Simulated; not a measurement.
# BH₃S (triplet): wB97M-V, B2PLYP over a scan of the distance B1–H4 along a hydrogen transfer, cc-pVDZ

Aim: run BH₃S (triplet) with these functionals over a scan of the distance B1–H4 along a hydrogen transfer, and hold them against the top wave-function level at the same points.

Program: an electronic-structure code, Gaussian basis. Level of theory: cc-pVDZ, all electrons in the functionals, frozen cores in the correlation of double hybrids and RPA. These are calculated values, not measurements.

The runs, in order: wB97M-V, B2PLYP, at 1.110 Å; 1.194 Å; 1.251 Å; 1.308 Å; 1.366 Å; 1.423 Å; 1.481 Å; 1.538 Å; 1.596 Å.

12 further runs of the same task are left out: 7 for a known fault of the program, 5 that didn't finish.

### Step 1. What is computed

The geometry derives from fragments relaxed apart (PBE0/def2-TZVP) and kept rigid, so it is no stationary point. A hydrogen atom is moved between rigid fragments.

5 atoms, charge 0, spin multiplicity 3.

Atoms are counted from 1 here; the program's logs count them from 0.

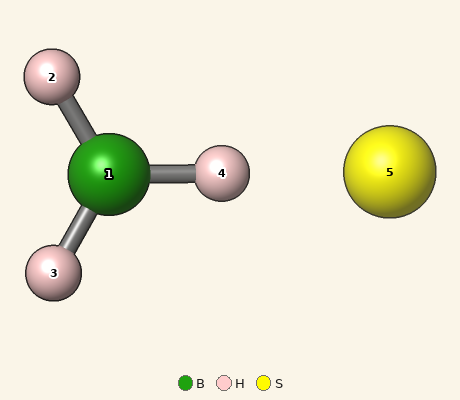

The structure; boron green, hydrogen pink, sulfur yellow; atoms are numbered from 1 in the order of the file.

As a file:

```
B    -2.0790    0.0000    0.0000
H    -2.6757    1.0336    0.0000
H    -2.6757   -1.0336    0.0000
H    -0.8855    0.0000    0.0000
S     0.8970    0.0000    0.0000
```

No dispersion term is added; wB97M-V holds VV10 nonlocal correlation.

The geometry shown and the zero of energy belong to the point 1.194 Å. The yardstick, UCCSDT(Q), and other wave-function levels (R restricted, U unrestricted, valence and pair active spaces) come from earlier runs.

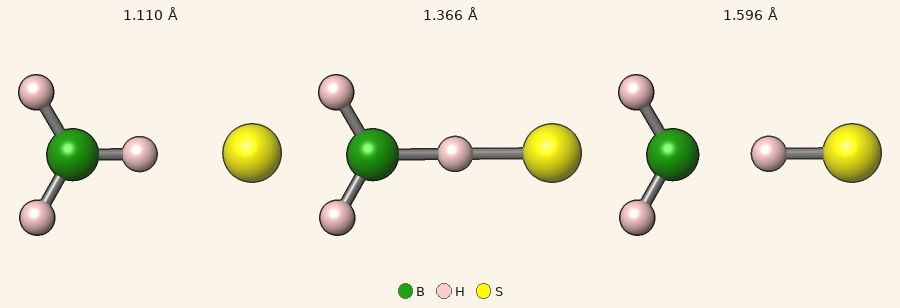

Three points of the scan; sticks are drawn by distance.

### Step 2. wB97M-V, 1.110 Å

File in.yaml:

```yaml
crystal:
  periodic: [false, false, false]
  atoms:
    - {symbol: B, position_ang: [-2.077161, 0.000000, 0.000000]}
    - {symbol: H, position_ang: [-2.673894, 1.033571, 0.000000]}
    - {symbol: H, position_ang: [-2.673894, -1.033571, 0.000000]}
    - {symbol: H, position_ang: [-0.967161, 0.000000, 0.000000]}
    - {symbol: S, position_ang: [0.898839, 0.000000, 0.000000]}
basis:
  gaussian: {orbitals: cc-pVDZ}
magnetization: {spin_polarized: true, initial_magnetization: 2}
hamiltonian: {xc: {name: wB97M-V}}
output: {orbitals: {seedname: orbitals}}
```

Launch:

```console
$ dft run in.yaml --threads 1 --pin off --events-out ev --progress --plain --max-ram 2393MiB
```

Log, cut to the lines that bear on the results:

```text
Functional definition: wB97M-V
  name "wB97M-V"
  cite "Mardirossian & Head-Gordon, J. Chem. Phys. 144, 214110 (2016) doi:10.1063/1.4952647"
  cite "Becke, J. Chem. Phys. 107, 8554 (1997) doi:10.1063/1.475007"
  cite "Vydrov & Van Voorhis, J. Chem. Phys. 133, 244103 (2010) doi:10.1063/1.3521275"
  # Of w^i u^j: cxij and so on, Table III.
[...]
  gx(w, u) = 1 - cx + cx01*u + cx10*w
  gss(w, u) = css00 + css04*u^4 + css10*w + css20*w^2 + css43*w^4*u^3
  gos(w, u) = cos00 + cos10*w + (cos20 + cos21*u)*w^2 + (cos60 + cos61*u)*w^6
[...]
      + integral(e_c_pw_mod_opposite_spin*gos(b97_w_opposite, b97_u_opposite)) + vv10(b, c)
451 factors; integrals over basis functions are off by at most 1.6e-3 eV
157 factors; integrals over basis functions are off by at most 1.3e-5 eV
[...]
mean field -11554.96259909 eV, -424.6370432817 hartree, gradient 9.9e-6 eV, S^2 2.002648; 2 other end points of the search recorded, 0 dependent functions left out
reference -11554.96263257 eV, -424.6370445120 hartree; 13, 11 occupied and 34, 36 virtual orbitals, 451 factors
Total energy: -11554.96263257 eV, -424.6370445120 hartree
```

Wall time 6.5 s (1 thread of Intel Xeon Platinum 8488C, shared host).

From the report: ⟨S²⟩ of the determinant 2.003 (pure triplet: 2.00).

### Step 3. wB97M-V, 1.194 Å

File in.yaml:

```yaml
crystal:
  periodic: [false, false, false]
  atoms:
    - {symbol: B, position_ang: [-2.078994, 0.000000, 0.000000]}
    - {symbol: H, position_ang: [-2.675727, 1.033571, 0.000000]}
    - {symbol: H, position_ang: [-2.675727, -1.033571, 0.000000]}
    - {symbol: H, position_ang: [-0.885528, 0.000000, 0.000000]}
    - {symbol: S, position_ang: [0.897006, 0.000000, 0.000000]}
basis:
  gaussian: {orbitals: cc-pVDZ}
magnetization: {spin_polarized: true, initial_magnetization: 2}
hamiltonian: {xc: {name: wB97M-V}}
output: {orbitals: {seedname: orbitals}}
```

Same command.

Log, cut to the lines that bear on the results:

```text
Functional definition: wB97M-V
  name "wB97M-V"
  cite "Mardirossian & Head-Gordon, J. Chem. Phys. 144, 214110 (2016) doi:10.1063/1.4952647"
  cite "Becke, J. Chem. Phys. 107, 8554 (1997) doi:10.1063/1.475007"
  cite "Vydrov & Van Voorhis, J. Chem. Phys. 133, 244103 (2010) doi:10.1063/1.3521275"
  # Of w^i u^j: cxij and so on, Table III.
[...]
  gx(w, u) = 1 - cx + cx01*u + cx10*w
  gss(w, u) = css00 + css04*u^4 + css10*w + css20*w^2 + css43*w^4*u^3
  gos(w, u) = cos00 + cos10*w + (cos20 + cos21*u)*w^2 + (cos60 + cos61*u)*w^6
[...]
      + integral(e_c_pw_mod_opposite_spin*gos(b97_w_opposite, b97_u_opposite)) + vv10(b, c)
454 factors; integrals over basis functions are off by at most 1.8e-3 eV
157 factors; integrals over basis functions are off by at most 1.4e-5 eV
[...]
mean field -11555.04853156 eV, -424.6402012416 hartree, gradient 2.3e-6 eV, S^2 2.003149; 2 other end points of the search recorded, 0 dependent functions left out
reference -11555.04856506 eV, -424.6402024728 hartree; 13, 11 occupied and 34, 36 virtual orbitals, 454 factors
Total energy: -11555.04856506 eV, -424.6402024728 hartree
```

It took 7.5 s on 1 thread of Intel Xeon Platinum 8488C, shared host.

From the report: ⟨S²⟩ of the determinant 2.003 (pure triplet: 2.00).

### Step 4. wB97M-V, 1.251 Å

File in.yaml:

```yaml
crystal:
  periodic: [false, false, false]
  atoms:
    - {symbol: B, position_ang: [-2.080257, 0.000000, 0.000000]}
    - {symbol: H, position_ang: [-2.676990, 1.033571, 0.000000]}
    - {symbol: H, position_ang: [-2.676991, -1.033571, 0.000000]}
    - {symbol: H, position_ang: [-0.829257, 0.000000, 0.000000]}
    - {symbol: S, position_ang: [0.895743, 0.000000, 0.000000]}
basis:
  gaussian: {orbitals: cc-pVDZ}
magnetization: {spin_polarized: true, initial_magnetization: 2}
hamiltonian: {xc: {name: wB97M-V}}
output: {forces: true, orbitals: {seedname: orbitals}}
```

Launched as before.

Log, cut to the lines that bear on the results:

```text
Functional definition: wB97M-V
  name "wB97M-V"
  cite "Mardirossian & Head-Gordon, J. Chem. Phys. 144, 214110 (2016) doi:10.1063/1.4952647"
  cite "Becke, J. Chem. Phys. 107, 8554 (1997) doi:10.1063/1.475007"
  cite "Vydrov & Van Voorhis, J. Chem. Phys. 133, 244103 (2010) doi:10.1063/1.3521275"
  # Of w^i u^j: cxij and so on, Table III.
[...]
  gx(w, u) = 1 - cx + cx01*u + cx10*w
  gss(w, u) = css00 + css04*u^4 + css10*w + css20*w^2 + css43*w^4*u^3
  gos(w, u) = cos00 + cos10*w + (cos20 + cos21*u)*w^2 + (cos60 + cos61*u)*w^6
[...]
      + integral(e_c_pw_mod_opposite_spin*gos(b97_w_opposite, b97_u_opposite)) + vv10(b, c)
455 factors; integrals over basis functions are off by at most 1.2e-3 eV
157 factors; integrals over basis functions are off by at most 1.4e-5 eV
[...]
mean field -11555.01373450 eV, -424.6389224732 hartree, gradient 3.6e-6 eV, S^2 2.003671; 2 other end points of the search recorded, 0 dependent functions left out
[...]
reference -11555.01376801 eV, -424.6389237049 hartree; 13, 11 occupied and 34, 36 virtual orbitals, 455 factors
Total energy: -11555.01376801 eV, -424.6389237049 hartree
Atom 0 at    -2.080257     0.000000     0.000000 Å, force    -0.352795     0.000000    -0.000000 eV/Å
Atom 1 at    -2.676990     1.033571     0.000000 Å, force     0.063314     0.211855    -0.000000 eV/Å
Atom 2 at    -2.676991    -1.033571     0.000000 Å, force     0.063314    -0.211855    -0.000000 eV/Å
Atom 3 at    -0.829257     0.000000     0.000000 Å, force    -1.076577     0.000000    -0.000000 eV/Å
Atom 4 at     0.895743     0.000000     0.000000 Å, force     1.302744    -0.000000    -0.000000 eV/Å
Dipole moment:    -0.266680     0.000000    -0.000000 e Å
```

Run time: 8 s. Hardware: 1 thread of Intel Xeon Platinum 8488C, shared host.

From the report: ⟨S²⟩ of the determinant 2.004 (pure triplet: 2.00).

From 1.194 Å: +3.4 kJ/mol.

### Step 5. wB97M-V, 1.308 Å

File in.yaml:

```yaml
crystal:
  periodic: [false, false, false]
  atoms:
    - {symbol: B, position_ang: [-2.081509, 0.000000, 0.000000]}
    - {symbol: H, position_ang: [-2.678242, 1.033571, 0.000000]}
    - {symbol: H, position_ang: [-2.678242, -1.033571, 0.000000]}
    - {symbol: H, position_ang: [-0.773509, 0.000000, 0.000000]}
    - {symbol: S, position_ang: [0.894491, 0.000000, 0.000000]}
basis:
  gaussian: {orbitals: cc-pVDZ}
magnetization: {spin_polarized: true, initial_magnetization: 2}
hamiltonian: {xc: {name: wB97M-V}}
output: {orbitals: {seedname: orbitals}}
```

Same command.

Log, cut to the lines that bear on the results:

```text
Functional definition: wB97M-V
  name "wB97M-V"
  cite "Mardirossian & Head-Gordon, J. Chem. Phys. 144, 214110 (2016) doi:10.1063/1.4952647"
  cite "Becke, J. Chem. Phys. 107, 8554 (1997) doi:10.1063/1.475007"
  cite "Vydrov & Van Voorhis, J. Chem. Phys. 133, 244103 (2010) doi:10.1063/1.3521275"
  # Of w^i u^j: cxij and so on, Table III.
[...]
  gx(w, u) = 1 - cx + cx01*u + cx10*w
  gss(w, u) = css00 + css04*u^4 + css10*w + css20*w^2 + css43*w^4*u^3
  gos(w, u) = cos00 + cos10*w + (cos20 + cos21*u)*w^2 + (cos60 + cos61*u)*w^6
[...]
      + integral(e_c_pw_mod_opposite_spin*gos(b97_w_opposite, b97_u_opposite)) + vv10(b, c)
453 factors; integrals over basis functions are off by at most 1.8e-3 eV
157 factors; integrals over basis functions are off by at most 1.4e-5 eV
[...]
mean field -11554.93338194 eV, -424.6359695712 hartree, gradient 4.2e-6 eV, S^2 2.004322; 2 other end points of the search recorded, 0 dependent functions left out
reference -11554.93341547 eV, -424.6359708033 hartree; 13, 11 occupied and 34, 36 virtual orbitals, 453 factors
Total energy: -11554.93341547 eV, -424.6359708033 hartree
```

Wall time 8.5 s (1 thread of Intel Xeon Platinum 8488C, shared host).

From the report: ⟨S²⟩ of the determinant 2.004 (pure triplet: 2.00).

From 1.194 Å: +11.1 kJ/mol.

### Step 6. wB97M-V, 1.366 Å

File in.yaml:

```yaml
crystal:
  periodic: [false, false, false]
  atoms:
    - {symbol: B, position_ang: [-2.082783, 0.000000, 0.000000]}
    - {symbol: H, position_ang: [-2.679516, 1.033571, 0.000000]}
    - {symbol: H, position_ang: [-2.679516, -1.033571, 0.000000]}
    - {symbol: H, position_ang: [-0.716783, 0.000000, 0.000000]}
    - {symbol: S, position_ang: [0.893217, 0.000000, 0.000000]}
basis:
  gaussian: {orbitals: cc-pVDZ}
magnetization: {spin_polarized: true, initial_magnetization: 2}
hamiltonian: {xc: {name: wB97M-V}}
output: {forces: true, orbitals: {seedname: orbitals}}
```

The command is unchanged.

Log, cut to the lines that bear on the results:

```text
Functional definition: wB97M-V
  name "wB97M-V"
  cite "Mardirossian & Head-Gordon, J. Chem. Phys. 144, 214110 (2016) doi:10.1063/1.4952647"
  cite "Becke, J. Chem. Phys. 107, 8554 (1997) doi:10.1063/1.475007"
  cite "Vydrov & Van Voorhis, J. Chem. Phys. 133, 244103 (2010) doi:10.1063/1.3521275"
  # Of w^i u^j: cxij and so on, Table III.
[...]
  gx(w, u) = 1 - cx + cx01*u + cx10*w
  gss(w, u) = css00 + css04*u^4 + css10*w + css20*w^2 + css43*w^4*u^3
  gos(w, u) = cos00 + cos10*w + (cos20 + cos21*u)*w^2 + (cos60 + cos61*u)*w^6
[...]
      + integral(e_c_pw_mod_opposite_spin*gos(b97_w_opposite, b97_u_opposite)) + vv10(b, c)
453 factors; integrals over basis functions are off by at most 1.6e-3 eV
157 factors; integrals over basis functions are off by at most 1.4e-5 eV
[...]
mean field -11554.82625666 eV, -424.6320327898 hartree, gradient 4.9e-6 eV, S^2 2.005031; 1 other end points of the search recorded, 0 dependent functions left out
[...]
reference -11554.82629020 eV, -424.6320340222 hartree; 13, 11 occupied and 34, 36 virtual orbitals, 453 factors
Total energy: -11554.82629020 eV, -424.6320340222 hartree
Atom 0 at    -2.082783     0.000000     0.000000 Å, force     0.362713     0.000000    -0.000000 eV/Å
Atom 1 at    -2.679516     1.033571     0.000000 Å, force     0.129993     0.255656     0.000000 eV/Å
Atom 2 at    -2.679516    -1.033571     0.000000 Å, force     0.129993    -0.255656     0.000000 eV/Å
Atom 3 at    -0.716783     0.000000     0.000000 Å, force    -1.962705    -0.000000     0.000000 eV/Å
Atom 4 at     0.893217     0.000000     0.000000 Å, force     1.340006    -0.000000     0.000000 eV/Å
Dipole moment:    -0.329860    -0.000000     0.000000 e Å
```

It took 8.5 s on 1 thread of Intel Xeon Platinum 8488C, shared host.

From the report: ⟨S²⟩ of the determinant 2.005 (pure triplet: 2.00).

From 1.194 Å: +21.4 kJ/mol.

### Step 7. wB97M-V, 1.423 Å

File in.yaml:

```yaml
crystal:
  periodic: [false, false, false]
  atoms:
    - {symbol: B, position_ang: [-2.084034, 0.000000, 0.000000]}
    - {symbol: H, position_ang: [-2.680768, 1.033571, 0.000000]}
    - {symbol: H, position_ang: [-2.680768, -1.033571, 0.000000]}
    - {symbol: H, position_ang: [-0.661034, 0.000000, 0.000000]}
    - {symbol: S, position_ang: [0.891966, 0.000000, 0.000000]}
basis:
  gaussian: {orbitals: cc-pVDZ}
magnetization: {spin_polarized: true, initial_magnetization: 2}
hamiltonian: {xc: {name: wB97M-V}}
output: {forces: true, orbitals: {seedname: orbitals}}
```

Launched as before.

Log, cut to the lines that bear on the results:

```text
Functional definition: wB97M-V
  name "wB97M-V"
  cite "Mardirossian & Head-Gordon, J. Chem. Phys. 144, 214110 (2016) doi:10.1063/1.4952647"
  cite "Becke, J. Chem. Phys. 107, 8554 (1997) doi:10.1063/1.475007"
  cite "Vydrov & Van Voorhis, J. Chem. Phys. 133, 244103 (2010) doi:10.1063/1.3521275"
  # Of w^i u^j: cxij and so on, Table III.
[...]
  gx(w, u) = 1 - cx + cx01*u + cx10*w
  gss(w, u) = css00 + css04*u^4 + css10*w + css20*w^2 + css43*w^4*u^3
  gos(w, u) = cos00 + cos10*w + (cos20 + cos21*u)*w^2 + (cos60 + cos61*u)*w^6
[...]
      + integral(e_c_pw_mod_opposite_spin*gos(b97_w_opposite, b97_u_opposite)) + vv10(b, c)
453 factors; integrals over basis functions are off by at most 1.4e-3 eV
157 factors; integrals over basis functions are off by at most 1.4e-5 eV
[...]
mean field -11554.71239297 eV, -424.6278483764 hartree, gradient 5.4e-6 eV, S^2 2.005589; 1 other end points of the search recorded, 0 dependent functions left out
[...]
reference -11554.71242651 eV, -424.6278496088 hartree; 13, 11 occupied and 34, 36 virtual orbitals, 453 factors
Total energy: -11554.71242651 eV, -424.6278496088 hartree
Atom 0 at    -2.084034     0.000000     0.000000 Å, force     0.322928     0.000000    -0.000000 eV/Å
Atom 1 at    -2.680768     1.033571     0.000000 Å, force     0.154334     0.279433     0.000000 eV/Å
Atom 2 at    -2.680768    -1.033571     0.000000 Å, force     0.154334    -0.279433     0.000000 eV/Å
Atom 3 at    -0.661034     0.000000     0.000000 Å, force    -2.003479     0.000000     0.000000 eV/Å
Atom 4 at     0.891966     0.000000     0.000000 Å, force     1.371882     0.000000     0.000000 eV/Å
Dipole moment:    -0.350384     0.000000     0.000000 e Å
```

It took 7.5 s on 1 thread of Intel Xeon Platinum 8488C, shared host.

From the report: ⟨S²⟩ of the determinant 2.006 (pure triplet: 2.00).

From 1.194 Å: +32.4 kJ/mol.

### Step 8. wB97M-V, 1.481 Å

File in.yaml:

```yaml
crystal:
  periodic: [false, false, false]
  atoms:
    - {symbol: B, position_ang: [-2.085308, 0.000000, 0.000000]}
    - {symbol: H, position_ang: [-2.682041, 1.033571, 0.000000]}
    - {symbol: H, position_ang: [-2.682041, -1.033571, 0.000000]}
    - {symbol: H, position_ang: [-0.604308, 0.000000, 0.000000]}
    - {symbol: S, position_ang: [0.890692, 0.000000, 0.000000]}
basis:
  gaussian: {orbitals: cc-pVDZ}
magnetization: {spin_polarized: true, initial_magnetization: 2}
hamiltonian: {xc: {name: wB97M-V}}
output: {forces: true, orbitals: {seedname: orbitals}}
```

The command is unchanged.

Log, cut to the lines that bear on the results:

```text
Functional definition: wB97M-V
  name "wB97M-V"
  cite "Mardirossian & Head-Gordon, J. Chem. Phys. 144, 214110 (2016) doi:10.1063/1.4952647"
  cite "Becke, J. Chem. Phys. 107, 8554 (1997) doi:10.1063/1.475007"
  cite "Vydrov & Van Voorhis, J. Chem. Phys. 133, 244103 (2010) doi:10.1063/1.3521275"
  # Of w^i u^j: cxij and so on, Table III.
[...]
  gx(w, u) = 1 - cx + cx01*u + cx10*w
  gss(w, u) = css00 + css04*u^4 + css10*w + css20*w^2 + css43*w^4*u^3
  gos(w, u) = cos00 + cos10*w + (cos20 + cos21*u)*w^2 + (cos60 + cos61*u)*w^6
[...]
      + integral(e_c_pw_mod_opposite_spin*gos(b97_w_opposite, b97_u_opposite)) + vv10(b, c)
453 factors; integrals over basis functions are off by at most 1.2e-3 eV
157 factors; integrals over basis functions are off by at most 1.4e-5 eV
[...]
mean field -11554.59780887 eV, -424.6236374883 hartree, gradient 6.6e-6 eV, S^2 2.005789; 1 other end points of the search recorded, 0 dependent functions left out
[...]
reference -11554.59784240 eV, -424.6236387206 hartree; 13, 11 occupied and 34, 36 virtual orbitals, 453 factors
Total energy: -11554.59784240 eV, -424.6236387206 hartree
Atom 0 at    -2.085308     0.000000     0.000000 Å, force     0.111134    -0.000000    -0.000000 eV/Å
Atom 1 at    -2.682041     1.033571     0.000000 Å, force     0.170871     0.303719     0.000000 eV/Å
Atom 2 at    -2.682041    -1.033571     0.000000 Å, force     0.170871    -0.303719     0.000000 eV/Å
Atom 3 at    -0.604308     0.000000     0.000000 Å, force    -1.945220    -0.000000     0.000000 eV/Å
Atom 4 at     0.890692     0.000000     0.000000 Å, force     1.492344    -0.000000    -0.000000 eV/Å
Dipole moment:    -0.360756     0.000000    -0.000000 e Å
```

Run time: 7 s. Hardware: 1 thread of Intel Xeon Platinum 8488C, shared host.

From the report: ⟨S²⟩ of the determinant 2.006 (pure triplet: 2.00).

From 1.194 Å: +43.5 kJ/mol.

### Step 9. wB97M-V, 1.538 Å

File in.yaml:

```yaml
crystal:
  periodic: [false, false, false]
  atoms:
    - {symbol: B, position_ang: [-2.086560, 0.000000, 0.000000]}
    - {symbol: H, position_ang: [-2.683293, 1.033571, 0.000000]}
    - {symbol: H, position_ang: [-2.683293, -1.033571, 0.000000]}
    - {symbol: H, position_ang: [-0.548560, 0.000000, 0.000000]}
    - {symbol: S, position_ang: [0.889440, 0.000000, 0.000000]}
basis:
  gaussian: {orbitals: cc-pVDZ}
magnetization: {spin_polarized: true, initial_magnetization: 2}
hamiltonian: {xc: {name: wB97M-V}}
output: {forces: true, orbitals: {seedname: orbitals}}
```

Same command.

Log, cut to the lines that bear on the results:

```text
Functional definition: wB97M-V
  name "wB97M-V"
  cite "Mardirossian & Head-Gordon, J. Chem. Phys. 144, 214110 (2016) doi:10.1063/1.4952647"
  cite "Becke, J. Chem. Phys. 107, 8554 (1997) doi:10.1063/1.475007"
  cite "Vydrov & Van Voorhis, J. Chem. Phys. 133, 244103 (2010) doi:10.1063/1.3521275"
  # Of w^i u^j: cxij and so on, Table III.
[...]
  gx(w, u) = 1 - cx + cx01*u + cx10*w
  gss(w, u) = css00 + css04*u^4 + css10*w + css20*w^2 + css43*w^4*u^3
  gos(w, u) = cos00 + cos10*w + (cos20 + cos21*u)*w^2 + (cos60 + cos61*u)*w^6
[...]
      + integral(e_c_pw_mod_opposite_spin*gos(b97_w_opposite, b97_u_opposite)) + vv10(b, c)
453 factors; integrals over basis functions are off by at most 1.4e-3 eV
157 factors; integrals over basis functions are off by at most 1.4e-5 eV
[...]
mean field -11554.48709059 eV, -424.6195686666 hartree, gradient 2.9e-6 eV, S^2 2.005518; 1 other end points of the search recorded, 0 dependent functions left out
[...]
reference -11554.48712412 eV, -424.6195698988 hartree; 13, 11 occupied and 34, 36 virtual orbitals, 453 factors
Total energy: -11554.48712412 eV, -424.6195698988 hartree
Atom 0 at    -2.086560     0.000000     0.000000 Å, force    -0.184960     0.000000     0.000000 eV/Å
Atom 1 at    -2.683293     1.033571     0.000000 Å, force     0.178720     0.326103    -0.000000 eV/Å
Atom 2 at    -2.683293    -1.033571     0.000000 Å, force     0.178720    -0.326103     0.000000 eV/Å
Atom 3 at    -0.548560     0.000000     0.000000 Å, force    -1.969327     0.000000     0.000000 eV/Å
Atom 4 at     0.889440     0.000000     0.000000 Å, force     1.796847     0.000000     0.000000 eV/Å
Dipole moment:    -0.359931    -0.000000     0.000000 e Å
```

It took 7.5 s on 1 thread of Intel Xeon Platinum 8488C, shared host.

From the report: ⟨S²⟩ of the determinant 2.006 (pure triplet: 2.00).

From 1.194 Å: +54.2 kJ/mol.

### Step 10. wB97M-V, 1.596 Å

File in.yaml:

```yaml
crystal:
  periodic: [false, false, false]
  atoms:
    - {symbol: B, position_ang: [-2.087833, 0.000000, 0.000000]}
    - {symbol: H, position_ang: [-2.684567, 1.033571, 0.000000]}
    - {symbol: H, position_ang: [-2.684567, -1.033571, 0.000000]}
    - {symbol: H, position_ang: [-0.491833, 0.000000, 0.000000]}
    - {symbol: S, position_ang: [0.888167, 0.000000, 0.000000]}
basis:
  gaussian: {orbitals: cc-pVDZ}
magnetization: {spin_polarized: true, initial_magnetization: 2}
hamiltonian: {xc: {name: wB97M-V}}
output: {forces: true, orbitals: {seedname: orbitals}}
```

Same command.

Log, cut to the lines that bear on the results:

```text
Functional definition: wB97M-V
  name "wB97M-V"
  cite "Mardirossian & Head-Gordon, J. Chem. Phys. 144, 214110 (2016) doi:10.1063/1.4952647"
  cite "Becke, J. Chem. Phys. 107, 8554 (1997) doi:10.1063/1.475007"
  cite "Vydrov & Van Voorhis, J. Chem. Phys. 133, 244103 (2010) doi:10.1063/1.3521275"
  # Of w^i u^j: cxij and so on, Table III.
[...]
  gx(w, u) = 1 - cx + cx01*u + cx10*w
  gss(w, u) = css00 + css04*u^4 + css10*w + css20*w^2 + css43*w^4*u^3
  gos(w, u) = cos00 + cos10*w + (cos20 + cos21*u)*w^2 + (cos60 + cos61*u)*w^6
[...]
      + integral(e_c_pw_mod_opposite_spin*gos(b97_w_opposite, b97_u_opposite)) + vv10(b, c)
455 factors; integrals over basis functions are off by at most 1.3e-3 eV
157 factors; integrals over basis functions are off by at most 1.4e-5 eV
[...]
mean field -11554.36582756 eV, -424.6151123324 hartree, gradient 2.7e-6 eV, S^2 2.004875; 3 other end points of the search recorded, 0 dependent functions left out
[...]
reference -11554.36586108 eV, -424.6151135643 hartree; 13, 11 occupied and 34, 36 virtual orbitals, 455 factors
Total energy: -11554.36586108 eV, -424.6151135643 hartree
Atom 0 at    -2.087833     0.000000     0.000000 Å, force    -0.501172    -0.000000    -0.000000 eV/Å
Atom 1 at    -2.684567     1.033571     0.000000 Å, force     0.179315     0.345995    -0.000000 eV/Å
Atom 2 at    -2.684567    -1.033571     0.000000 Å, force     0.179315    -0.345995    -0.000000 eV/Å
Atom 3 at    -0.491833     0.000000     0.000000 Å, force    -2.275662    -0.000000    -0.000000 eV/Å
Atom 4 at     0.888167     0.000000     0.000000 Å, force     2.418204    -0.000000     0.000000 eV/Å
Dipole moment:    -0.349255     0.000000     0.000000 e Å
```

It took 9 s on 1 thread of Intel Xeon Platinum 8488C, shared host.

From the report: ⟨S²⟩ of the determinant 2.005 (pure triplet: 2.00).

From 1.194 Å: +65.9 kJ/mol.

(Continued in part 2 of 2.)
